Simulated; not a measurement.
# AlAs+ (quartet): B3LYP, BHLYP, wB97X-V over a scan of the distance Al1–As2, cc-pVDZ, part 3 of 3

Gaussian basis; cc-pVDZ, all electrons in the functionals.

## 26. wB97X-V, 2.582 Å

Input file in.yaml:

```yaml
crystal:
  periodic: [false, false, false]
  atoms:
    - {symbol: Al, position_ang: [0.000000, 0.000000, 0.000000]}
    - {symbol: As, position_ang: [0.000000, 0.000000, 2.582200]}
basis:
  gaussian: {orbitals: cc-pVDZ}
total_charge: 1
magnetization: {spin_polarized: true, initial_magnetization: 3}
hamiltonian: {xc: {name: wB97X-V}}
```

Run with:

```bash
> dft run in.yaml --threads 1 --pin off --events-out ev --progress --plain --max-ram 2393MiB
```

Log (excerpt; [...] marks lines left out):

```text
Functional definition: wB97X-V
  name "wB97X-V"
  cite "Mardirossian & Head-Gordon, Phys. Chem. Chem. Phys. 16, 9904 (2014) doi:10.1039/C3CP54374A"
  cite "Becke, J. Chem. Phys. 107, 8554 (1997) doi:10.1063/1.475007"
  cite "Vydrov & Van Voorhis, J. Chem. Phys. 133, 244103 (2010) doi:10.1063/1.3521275"
[...]
      + integral(e_c_pw_opposite_spin*poly(b97_u_opposite, cos0, cos1)) + vv10(b, c)
511 factors; integrals over basis functions are off by at most 7.8e-4 eV
145 factors; integrals over basis functions are off by at most 1.1e-5 eV
[...]
mean field -67421.32004903 eV, -2477.6878119896 hartree, gradient 8.9e-5 eV, S^2 3.766278; 0 other end points of the search recorded, 0 dependent functions left out
reference -67421.32004971 eV, -2477.6878120148 hartree; 24, 21 occupied and 21, 24 virtual orbitals, 511 factors
Total energy: -67421.32004971 eV, -2477.6878120148 hartree
```

It took 4.3 s on 1 thread of Arm Neoverse V2, shared host.

From the report: ⟨S²⟩ of the determinant 3.766 (pure quartet: 3.75).

## 27. wB97X-V, 2.773 Å

in.yaml: that of step 26 with these lines changed.

```diff
@@ -4,3 +4,3 @@
     - {symbol: Al, position_ang: [0.000000, 0.000000, 0.000000]}
-    - {symbol: As, position_ang: [0.000000, 0.000000, 2.582200]}
+    - {symbol: As, position_ang: [0.000000, 0.000000, 2.773000]}
 basis:
```

Launched as before.

Log (excerpt; [...] marks lines left out):

```text
Functional definition: wB97X-V
  name "wB97X-V"
  cite "Mardirossian & Head-Gordon, Phys. Chem. Chem. Phys. 16, 9904 (2014) doi:10.1039/C3CP54374A"
  cite "Becke, J. Chem. Phys. 107, 8554 (1997) doi:10.1063/1.475007"
  cite "Vydrov & Van Voorhis, J. Chem. Phys. 133, 244103 (2010) doi:10.1063/1.3521275"
[...]
      + integral(e_c_pw_opposite_spin*poly(b97_u_opposite, cos0, cos1)) + vv10(b, c)
511 factors; integrals over basis functions are off by at most 9.4e-4 eV
145 factors; integrals over basis functions are off by at most 1.2e-5 eV
[...]
mean field -67421.30495697 eV, -2477.6872573668 hartree, gradient 1.6e-5 eV, S^2 3.766752; 0 other end points of the search recorded, 0 dependent functions left out
reference -67421.30495755 eV, -2477.6872573882 hartree; 24, 21 occupied and 21, 24 virtual orbitals, 511 factors
Total energy: -67421.30495755 eV, -2477.6872573882 hartree
```

It took 4 s on 1 thread of Arm Neoverse V2, shared host.

From the report: ⟨S²⟩ of the determinant 3.767 (pure quartet: 3.75).

From 2.582 Å: +1.5 kJ/mol.

## 28. wB97X-V, 3.166 Å

in.yaml: that of step 27 with these lines changed.

```diff
@@ -4,3 +4,3 @@
     - {symbol: Al, position_ang: [0.000000, 0.000000, 0.000000]}
-    - {symbol: As, position_ang: [0.000000, 0.000000, 2.773000]}
+    - {symbol: As, position_ang: [0.000000, 0.000000, 3.166000]}
 basis:
```

Same command.

Log (excerpt; [...] marks lines left out):

```text
Functional definition: wB97X-V
  name "wB97X-V"
  cite "Mardirossian & Head-Gordon, Phys. Chem. Chem. Phys. 16, 9904 (2014) doi:10.1039/C3CP54374A"
  cite "Becke, J. Chem. Phys. 107, 8554 (1997) doi:10.1063/1.475007"
  cite "Vydrov & Van Voorhis, J. Chem. Phys. 133, 244103 (2010) doi:10.1063/1.3521275"
[...]
      + integral(e_c_pw_opposite_spin*poly(b97_u_opposite, cos0, cos1)) + vv10(b, c)
511 factors; integrals over basis functions are off by at most 7.5e-4 eV
145 factors; integrals over basis functions are off by at most 1.2e-5 eV
[...]
mean field -67421.16110927 eV, -2477.6819710613 hartree, gradient 1.4e-5 eV, S^2 3.760302; 0 other end points of the search recorded, 0 dependent functions left out
reference -67421.16110970 eV, -2477.6819710770 hartree; 24, 21 occupied and 21, 24 virtual orbitals, 511 factors
Total energy: -67421.16110970 eV, -2477.6819710770 hartree
```

Wall time 4.1 s (1 thread of Arm Neoverse V2, shared host).

From the report: ⟨S²⟩ of the determinant 3.760 (pure quartet: 3.75).

From 2.582 Å: +15.3 kJ/mol.

## 29. wB97X-V, 3.546 Å

in.yaml: that of step 28 with these lines changed.

```diff
@@ -4,3 +4,3 @@
     - {symbol: Al, position_ang: [0.000000, 0.000000, 0.000000]}
-    - {symbol: As, position_ang: [0.000000, 0.000000, 3.166000]}
+    - {symbol: As, position_ang: [0.000000, 0.000000, 3.546000]}
 basis:
```

The command is unchanged.

Log (excerpt; [...] marks lines left out):

```text
Functional definition: wB97X-V
  name "wB97X-V"
  cite "Mardirossian & Head-Gordon, Phys. Chem. Chem. Phys. 16, 9904 (2014) doi:10.1039/C3CP54374A"
  cite "Becke, J. Chem. Phys. 107, 8554 (1997) doi:10.1063/1.475007"
  cite "Vydrov & Van Voorhis, J. Chem. Phys. 133, 244103 (2010) doi:10.1063/1.3521275"
[...]
      + integral(e_c_pw_opposite_spin*poly(b97_u_opposite, cos0, cos1)) + vv10(b, c)
511 factors; integrals over basis functions are off by at most 6.1e-4 eV
145 factors; integrals over basis functions are off by at most 1.3e-5 eV
[...]
mean field -67421.01202361 eV, -2477.6764922643 hartree, gradient 1.0e-5 eV, S^2 3.754477; 0 other end points of the search recorded, 0 dependent functions left out
reference -67421.01202393 eV, -2477.6764922760 hartree; 24, 21 occupied and 21, 24 virtual orbitals, 511 factors
Total energy: -67421.01202393 eV, -2477.6764922760 hartree
```

It took 3.9 s on 1 thread of Arm Neoverse V2, shared host.

From the report: ⟨S²⟩ of the determinant 3.754 (pure quartet: 3.75).

From 2.582 Å: +29.7 kJ/mol.

## 30. wB97X-V, 4.110 Å

in.yaml: that of step 29 with these lines changed.

```diff
@@ -4,3 +4,3 @@
     - {symbol: Al, position_ang: [0.000000, 0.000000, 0.000000]}
-    - {symbol: As, position_ang: [0.000000, 0.000000, 3.546000]}
+    - {symbol: As, position_ang: [0.000000, 0.000000, 4.110000]}
 basis:
```

The command is unchanged.

Log (excerpt; [...] marks lines left out):

```text
Functional definition: wB97X-V
  name "wB97X-V"
  cite "Mardirossian & Head-Gordon, Phys. Chem. Chem. Phys. 16, 9904 (2014) doi:10.1039/C3CP54374A"
  cite "Becke, J. Chem. Phys. 107, 8554 (1997) doi:10.1063/1.475007"
  cite "Vydrov & Van Voorhis, J. Chem. Phys. 133, 244103 (2010) doi:10.1063/1.3521275"
[...]
      + integral(e_c_pw_opposite_spin*poly(b97_u_opposite, cos0, cos1)) + vv10(b, c)
511 factors; integrals over basis functions are off by at most 3.0e-4 eV
145 factors; integrals over basis functions are off by at most 1.5e-5 eV
[...]
mean field -67420.84837728 eV, -2477.6704783725 hartree, gradient 2.4e-5 eV, S^2 3.751095; 0 other end points of the search recorded, 0 dependent functions left out
reference -67420.84837745 eV, -2477.6704783789 hartree; 24, 21 occupied and 21, 24 virtual orbitals, 511 factors
Total energy: -67420.84837745 eV, -2477.6704783789 hartree
```

Run time: 3.9 s. Hardware: 1 thread of Arm Neoverse V2, shared host.

From the report: ⟨S²⟩ of the determinant 3.751 (pure quartet: 3.75).

From 2.582 Å: +45.5 kJ/mol.

## 31. wB97X-V, 4.859 Å

in.yaml: that of step 30 with these lines changed.

```diff
@@ -4,3 +4,3 @@
     - {symbol: Al, position_ang: [0.000000, 0.000000, 0.000000]}
-    - {symbol: As, position_ang: [0.000000, 0.000000, 4.110000]}
+    - {symbol: As, position_ang: [0.000000, 0.000000, 4.859000]}
 basis:
```

The command is unchanged.

Log (excerpt; [...] marks lines left out):

```text
Functional definition: wB97X-V
  name "wB97X-V"
  cite "Mardirossian & Head-Gordon, Phys. Chem. Chem. Phys. 16, 9904 (2014) doi:10.1039/C3CP54374A"
  cite "Becke, J. Chem. Phys. 107, 8554 (1997) doi:10.1063/1.475007"
  cite "Vydrov & Van Voorhis, J. Chem. Phys. 133, 244103 (2010) doi:10.1063/1.3521275"
[...]
      + integral(e_c_pw_opposite_spin*poly(b97_u_opposite, cos0, cos1)) + vv10(b, c)
511 factors; integrals over basis functions are off by at most 1.9e-4 eV
145 factors; integrals over basis functions are off by at most 1.7e-5 eV
[...]
mean field -67420.73261724 eV, -2477.6662242697 hartree, gradient 6.8e-5 eV, S^2 3.750383; 0 other end points of the search recorded, 0 dependent functions left out
reference -67420.73261726 eV, -2477.6662242704 hartree; 24, 21 occupied and 21, 24 virtual orbitals, 511 factors
Total energy: -67420.73261726 eV, -2477.6662242704 hartree
```

Run time: 3.2 s. Hardware: 1 thread of Arm Neoverse V2, shared host.

From the report: ⟨S²⟩ of the determinant 3.750 (pure quartet: 3.75).

From 2.582 Å: +56.7 kJ/mol.

## 32. wB97X-V, 5.712 Å

in.yaml: that of step 31 with these lines changed.

```diff
@@ -4,3 +4,3 @@
     - {symbol: Al, position_ang: [0.000000, 0.000000, 0.000000]}
-    - {symbol: As, position_ang: [0.000000, 0.000000, 4.859000]}
+    - {symbol: As, position_ang: [0.000000, 0.000000, 5.712000]}
 basis:
```

Launched as before.

Log (excerpt; [...] marks lines left out):

```text
Functional definition: wB97X-V
  name "wB97X-V"
  cite "Mardirossian & Head-Gordon, Phys. Chem. Chem. Phys. 16, 9904 (2014) doi:10.1039/C3CP54374A"
  cite "Becke, J. Chem. Phys. 107, 8554 (1997) doi:10.1063/1.475007"
  cite "Vydrov & Van Voorhis, J. Chem. Phys. 133, 244103 (2010) doi:10.1063/1.3521275"
[...]
      + integral(e_c_pw_opposite_spin*poly(b97_u_opposite, cos0, cos1)) + vv10(b, c)
511 factors; integrals over basis functions are off by at most 2.5e-4 eV
145 factors; integrals over basis functions are off by at most 1.7e-5 eV
[...]
mean field -67420.68126915 eV, -2477.6643372622 hartree, gradient 5.1e-5 eV, S^2 3.750344; 0 other end points of the search recorded, 0 dependent functions left out
reference -67420.68126911 eV, -2477.6643372605 hartree; 24, 21 occupied and 21, 24 virtual orbitals, 511 factors
Total energy: -67420.68126911 eV, -2477.6643372605 hartree
```

Run time: 3.5 s. Hardware: 1 thread of Arm Neoverse V2, shared host.

From the report: ⟨S²⟩ of the determinant 3.750 (pure quartet: 3.75).

From 2.582 Å: +61.6 kJ/mol.

## 33. wB97X-V, 6.912 Å

in.yaml: that of step 32 with these lines changed.

```diff
@@ -4,3 +4,3 @@
     - {symbol: Al, position_ang: [0.000000, 0.000000, 0.000000]}
-    - {symbol: As, position_ang: [0.000000, 0.000000, 5.712000]}
+    - {symbol: As, position_ang: [0.000000, 0.000000, 6.912000]}
 basis:
```

Launched as before.

Log (excerpt; [...] marks lines left out):

```text
Functional definition: wB97X-V
  name "wB97X-V"
  cite "Mardirossian & Head-Gordon, Phys. Chem. Chem. Phys. 16, 9904 (2014) doi:10.1039/C3CP54374A"
  cite "Becke, J. Chem. Phys. 107, 8554 (1997) doi:10.1063/1.475007"
  cite "Vydrov & Van Voorhis, J. Chem. Phys. 133, 244103 (2010) doi:10.1063/1.3521275"
[...]
      + integral(e_c_pw_opposite_spin*poly(b97_u_opposite, cos0, cos1)) + vv10(b, c)
511 factors; integrals over basis functions are off by at most 8.8e-5 eV
145 factors; integrals over basis functions are off by at most 1.5e-5 eV
[...]
mean field -67420.66151354 eV, -2477.6636112567 hartree, gradient 5.5e-5 eV, S^2 3.750343; 0 other end points of the search recorded, 0 dependent functions left out
reference -67420.66151348 eV, -2477.6636112548 hartree; 24, 21 occupied and 21, 24 virtual orbitals, 511 factors
Total energy: -67420.66151348 eV, -2477.6636112548 hartree
```

Wall time 3 s (1 thread of Arm Neoverse V2, shared host).

From the report: ⟨S²⟩ of the determinant 3.750 (pure quartet: 3.75).

From 2.582 Å: +63.5 kJ/mol.

## 34. wB97X-V, 8.827 Å

in.yaml: that of step 33 with these lines changed.

```diff
@@ -4,3 +4,3 @@
     - {symbol: Al, position_ang: [0.000000, 0.000000, 0.000000]}
-    - {symbol: As, position_ang: [0.000000, 0.000000, 6.912000]}
+    - {symbol: As, position_ang: [0.000000, 0.000000, 8.827000]}
 basis:
```

Same command.

Log (excerpt; [...] marks lines left out):

```text
Functional definition: wB97X-V
  name "wB97X-V"
  cite "Mardirossian & Head-Gordon, Phys. Chem. Chem. Phys. 16, 9904 (2014) doi:10.1039/C3CP54374A"
  cite "Becke, J. Chem. Phys. 107, 8554 (1997) doi:10.1063/1.475007"
  cite "Vydrov & Van Voorhis, J. Chem. Phys. 133, 244103 (2010) doi:10.1063/1.3521275"
[...]
      + integral(e_c_pw_opposite_spin*poly(b97_u_opposite, cos0, cos1)) + vv10(b, c)
511 factors; integrals over basis functions are off by at most 8.8e-5 eV
145 factors; integrals over basis functions are off by at most 1.9e-5 eV
[...]
mean field -67420.65559103 eV, -2477.6633936085 hartree, gradient 4.5e-5 eV, S^2 3.750343; 0 other end points of the search recorded, 0 dependent functions left out
reference -67420.65559097 eV, -2477.6633936066 hartree; 24, 21 occupied and 21, 24 virtual orbitals, 511 factors
Total energy: -67420.65559097 eV, -2477.6633936066 hartree
```

Wall time 3 s (1 thread of Arm Neoverse V2, shared host).

From the report: ⟨S²⟩ of the determinant 3.750 (pure quartet: 3.75).

From 2.582 Å: +64.1 kJ/mol.

## 35. Against the wave-function levels

The yardstick is full CI for this spin, exact in this basis with these frozen cores. It comes from earlier runs at the same points. Energies in kJ/mol, counted from 2.582 Å; blanks weren't run or aren't comparable.

| level | 2.041 Å | 2.315 Å | 2.582 Å | 2.773 Å | 3.166 Å | 3.546 Å | 4.110 Å | 4.859 Å | 5.712 Å | 6.912 Å | 8.827 Å |
| --- | --- | --- | --- | --- | --- | --- | --- | --- | --- | --- | --- |
| FCI | 168.5 | 35.2 | 0.0 | -4.8 | 0.6 | 9.7 | 20.4 | 28.7 | 32.8 | 34.5 | 35.0 |
| B3LYP | 145.8 | 25.5 | 0.0 | 0.8 | 14.3 | 28.2 | 44.3 | 57.5 | 64.6 | 67.6 | 67.4 |
| BHLYP | 143.4 | 25.6 | 0.0 | -0.4 | 10.6 | 22.8 | 36.8 | 47.6 | 52.5 | 54.4 | 54.9 |
| wB97X-V | 136.9 | 22.3 | 0.0 | 1.5 | 15.3 | 29.7 | 45.5 | 56.7 | 61.6 | 63.5 | 64.1 |

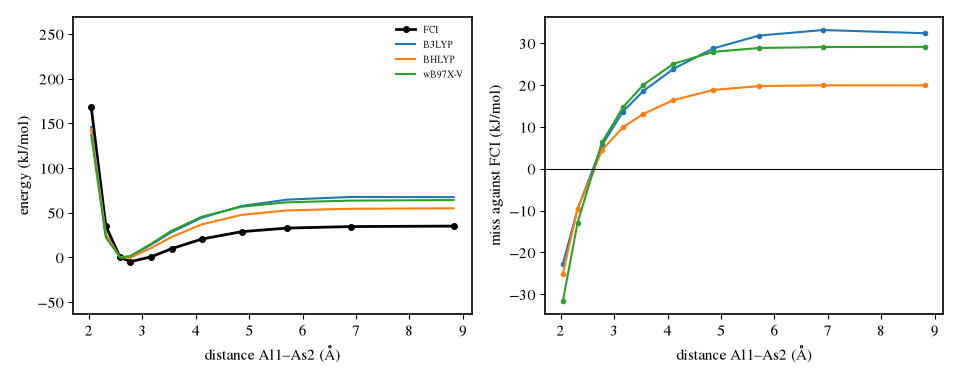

Left: the curves (the axis may cut off levels that run far away). Right: misses against FCI, in the same colours.

Largest miss and mean time a point (FCI took 2.4 min a point; shared hosts):

| level | largest miss (kJ/mol) | where | time a point |
| --- | --- | --- | --- |
| B3LYP | +33.1 | 6.912 Å | 1.9 s |
| BHLYP | -25.1 | 2.041 Å | 1.2 s |
| wB97X-V | -31.6 | 2.041 Å | 3.7 s |

## 36. Summary of results

What follows sums up all 3 parts.

| quantity | value |
| --- | --- |
| span of the FCI curve | 173.3 kJ/mol |
| largest miss, B3LYP | +33.1 kJ/mol (6.912 Å) |
| largest miss, BHLYP | -25.1 kJ/mol (2.041 Å) |
| largest miss, wB97X-V | -31.6 kJ/mol (2.041 Å) |

In words: Of the functionals, BHLYP keep the smallest largest miss at the points compared (at most 25.1 kJ/mol) and B3LYP strays most (33.1 kJ/mol, at 6.912 Å). Functionals and the yardstick converge differently with the basis, so part of each miss in cc-pVDZ is the basis.
